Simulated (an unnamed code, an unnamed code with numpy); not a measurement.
# RaF2: doping and the phonons, part 2 of 2

Does heavy doping soften RaF2?

unnamed code; DFT PBEsol, scalar-relativistic, plane waves, PAW.

So far. Step 2 (Run at the given cell): At this level the gap is 5.97 eV on the k-mesh of the self-consistent run, which can miss the band edges.

The database entry behind the starting cell is an old determination (1936), so it need not match the best structure at ambient conditions.

## Step 9: Self-consistent run, charge 0.03 e/cell

Input file input.yaml:

```yaml
crystal:
  lattice:
    - [0.0, 3.184, 3.184]
    - [3.184, 0.0, 3.184]
    - [3.184, 3.184, 0.0]
  atoms:
    - { symbol: Ra, position: [0.0, 0.0, 0.0] }
    - { symbol: F, position: [0.25, 0.25, 0.25] }
    - { symbol: F, position: [0.75, 0.75, 0.75] }
total_charge: 0.03
kpoints:
  mp_grid: { grid: [8, 8, 8] }
hamiltonian:
  xc: pbesol
scf:
  occupations: { method: fermi_dirac, width: 0.026 }
  n_extra_bands: 9
output:
  forces: true
  stress: true
  eigenvalues: true
  populations: true
```

Launch:

```
> dft run input.yaml --threads 4 --pin off --max-ram 9216MiB --backend cpu --events-out ev --progress --plain --runs-dir out
```

Numbers of over 12 decimals in the logs are rounded to 6 here.

Log:

```text
[...]
Crystal: 3 atoms, lattice volume = 64.558 Å³
Basis set: ecut = 540 eV, 1837 PW (Γ), exchange–correlation on 80×80×80 points (8 copies of the dense FFT grid, shifted against one another)
Bands: 26, of which v1, the nominal top of the filled ones, is band 17 counted from 1 (16 counted from 0)
Symmetry: 48 space group operations
[...]
k-points: 29 of 512
[...]
k-point 2: bands = [... 13 lower, 3.7269, 4.1073, 4.4524, 4.4524, 11.9563, 14.2383, 14.2383, 15.5908, ... 5 higher]
  k-point 28: bands = [... 13 lower, 4.2584, 4.2851, 4.3286, 4.3286, 12.1248, 14.8475, 14.9149, 14.9149, ... 5 higher]
--- Löwdin populations: 3 sites ---
  site symbol       q [e]
     0     Ra     18.2102
     1      F      7.7717
     2      F      7.7717
  spilling = 0.006371 (of n_electrons = 33.970000)
[key lines of the parts left out:]
SCF converged after 9 iterations
Free energy (F): -16792.183229 eV
Fermi energy:    4.676530 eV
P = ⅓ Tr σ = -0.6144 GPa (-6.144 kbar)
```

It took 1.2 s on 4 threads of INTEL XEON PLATINUM 8581C at 2.10GHz (Emerald Rapids), shared host; peak memory 0.55 GiB.

## Step 10: Phonons, charge 0.03 e/cell

Changes to input.yaml since step 9:

```diff
@@ -18,5 +18,4 @@
 output:
-  forces: true
-  stress: true
   eigenvalues: true
-  populations: true
+phonons:
+  method: dfpt
```

Log:

```text
[...]
Crystal: 3 atoms, lattice volume = 64.558 Å³
Basis set: ecut = 540 eV, 1837 PW (Γ), exchange–correlation on 80×80×80 points (8 copies of the dense FFT grid, shifted against one another)
Bands: 26, of which v1, the nominal top of the filled ones, is band 17 counted from 1 (16 counted from 0)
Symmetry: 48 space group operations
k-points: 59 of 512 (irreducible under 8 space group operations, time reversal used)
[...]
k-point 2: bands = [... 13 lower, 3.7270, 4.1074, 4.4525, 4.4525, 11.9564, 14.2383, 14.2383, 15.5908, ... 5 higher]
  k-point 58: bands = [... 13 lower, 4.2585, 4.2852, 4.3287, 4.3287, 12.1249, 14.8475, 14.9150, 14.9150, ... 5 higher]
[...]
ASR residual: 1.204e-4 → 0.000e0 eV/Å²; symmetrization residual: 1.818e-7 eV/Å²
  ASR residual per site (eV/Å²): 1.20e-4 8.19e-7 8.19e-7
  Γ frequencies (cm⁻¹): 0.00 0.00 0.00 159.50 159.50 159.50 216.39 216.39 216.39
[...]
[key lines of the parts left out:]
SCF converged after 11 iterations
Free energy (F): -16792.183229 eV
Fermi energy:    4.676651 eV
```

Wall time 7.5 s (4 threads); peak memory 0.9 GiB; 27 s of CPU time.

## Step 11: Self-consistent run, charge 0.12 e/cell

Changes to input.yaml since step 10:

```diff
@@ -9,3 +9,3 @@
     - { symbol: F, position: [0.75, 0.75, 0.75] }
-total_charge: 0.03
+total_charge: 0.12
 kpoints:
@@ -18,4 +18,5 @@
 output:
+  forces: true
+  stress: true
   eigenvalues: true
-phonons:
-  method: dfpt
+  populations: true
```

Log:

```text
[...]
Crystal: 3 atoms, lattice volume = 64.558 Å³
Basis set: ecut = 540 eV, 1837 PW (Γ), exchange–correlation on 80×80×80 points (8 copies of the dense FFT grid, shifted against one another)
Bands: 26, of which v1, the nominal top of the filled ones, is band 17 counted from 1 (16 counted from 0)
Symmetry: 48 space group operations
[...]
k-points: 29 of 512
[...]
k-point 2: bands = [... 13 lower, 3.6277, 4.0047, 4.3462, 4.3462, 12.0003, 14.2731, 14.2731, 15.6057, ... 5 higher]
  k-point 28: bands = [... 13 lower, 4.1425, 4.1996, 4.2249, 4.2249, 12.1720, 14.8786, 14.9366, 14.9366, ... 5 higher]
--- Löwdin populations: 3 sites ---
  site symbol       q [e]
     0     Ra     18.1988
     1      F      7.7391
     2      F      7.7391
  spilling = 0.005994 (of n_electrons = 33.880000)
[key lines of the parts left out:]
SCF converged after 9 iterations
Free energy (F): -16792.597116 eV
Fermi energy:    4.528709 eV
P = ⅓ Tr σ = 0.4084 GPa (4.084 kbar)
```

It took 1.3 s on 4 threads; peak memory 0.56 GiB.

## Step 12: Phonons, charge 0.12 e/cell

Changes to input.yaml since step 11:

```diff
@@ -18,5 +18,4 @@
 output:
-  forces: true
-  stress: true
   eigenvalues: true
-  populations: true
+phonons:
+  method: dfpt
```

Log:

```text
[...]
Crystal: 3 atoms, lattice volume = 64.558 Å³
Basis set: ecut = 540 eV, 1837 PW (Γ), exchange–correlation on 80×80×80 points (8 copies of the dense FFT grid, shifted against one another)
Bands: 26, of which v1, the nominal top of the filled ones, is band 17 counted from 1 (16 counted from 0)
Symmetry: 48 space group operations
k-points: 59 of 512 (irreducible under 8 space group operations, time reversal used)
[...]
k-point 2: bands = [... 13 lower, 3.6279, 4.0048, 4.3464, 4.3464, 12.0004, 14.2731, 14.2731, 15.6057, ... 5 higher]
  k-point 58: bands = [... 13 lower, 4.1427, 4.1998, 4.2251, 4.2251, 12.1721, 14.8786, 14.9367, 14.9367, ... 5 higher]
[...]
ASR residual: 1.191e-4 → 0.000e0 eV/Å²; symmetrization residual: 2.819e-7 eV/Å²
  ASR residual per site (eV/Å²): 1.19e-4 3.32e-5 3.32e-5
  Γ frequencies (cm⁻¹): 0.00 0.00 0.00 161.56 161.56 161.56 200.83 200.83 200.83
[...]
[key lines of the parts left out:]
SCF converged after 11 iterations
Free energy (F): -16792.597116 eV
Fermi energy:    4.528898 eV
```

It took 7.4 s on 4 threads; peak memory 0.9 GiB.

## Step 13: The series

This step: DFT PBEsol, scalar-relativistic, plane waves, PAW (unnamed code with numpy post-processing).

At the cell of the ground state; adiabatic phonons, no LO-TO term. Series, by row:

```tsv
cell charge x on a uniform background (positive: holes) (e/cell)	carriers (cm^-3)	pressure change (GPa)	gap between the band sets (eV)	Fermi level - valence top (eV)	largest force component (eV/Å)	highest Γ mode (cm⁻¹)	lowest optical Γ mode (cm⁻¹)	lowest mode off Γ (cm⁻¹)
-0.12	1.86e21	-0.261	5.707	6.913	0	210.2	154.8	-
-0.03	4.65e20	-0.073	5.873	6.309	0	218.8	157.8	-
0	0	0	5.941	-	0	221.3	158.7	-
0.03	4.65e20	0.347	5.995	0.047	0	216.4	159.5	-
0.12	1.86e21	1.37	6.156	0.0087	0	200.8	161.6	-
```

Table of frequency by cell charge x on a uniform background (positive: holes):

```tsv
cell charge x on a uniform background (positive: holes) (e/cell)	highest Γ mode (cm⁻¹)	lowest optical Γ mode (cm⁻¹)
-0.1200	210	155
-0.0300	219	158
0.0000	221	159
0.0300	216	160
0.1200	201	162
```

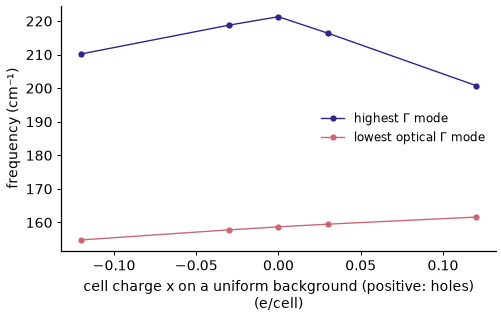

Frequency against cell charge x on a uniform background (positive: holes).

## Step 14: Results

- cell charge x on a uniform background (positive: holes) (e/cell), first and last: -0.12 and 0.12
- pressure change (GPa), first and last: -0.261 and 1.37
- gap between the band sets (eV), first and last: 5.707 and 6.156
- Fermi level - valence top (eV), first and last: 6.913 and 0.0087
- highest Γ mode (cm⁻¹), first and last: 210.2 and 200.8
- lowest optical Γ mode (cm⁻¹), first and last: 154.8 and 161.6

In words: With electrons at 1.9e21 cm⁻³ the highest zone-centre frequency falls by 5.0 %. With holes at 1.9e21 cm⁻³ the highest zone-centre frequency falls by 9.3 %. The highest zone-centre frequency goes from 221 to 201 cm⁻¹ at the last point. Frequencies are ranked by size, not followed by pattern, so where modes cross a single mode can soften far more than these figures show. In the members of the series only the zone centre was solved for the phonons. The ions stay at the places of the neutral crystal. The added charge is neutralised by a uniform background, so no dopant atoms are present, and the pressure of such a cell depends on that convention. Spin–orbit coupling is left out, which can shift and split bands of the heavier elements.

[Launcher and loader lines and one remark on files are left out of these logs.]

[Logs are printed without paths, hosts, clocks, repeated set-up lines and the standing remarks that a program may print on its own settings, such as how far it seeks lower states.]

[Hosts, paths, dates, database ids (printed as entryN), source tags and the programs' standing remarks are cut or masked in the printed files.]
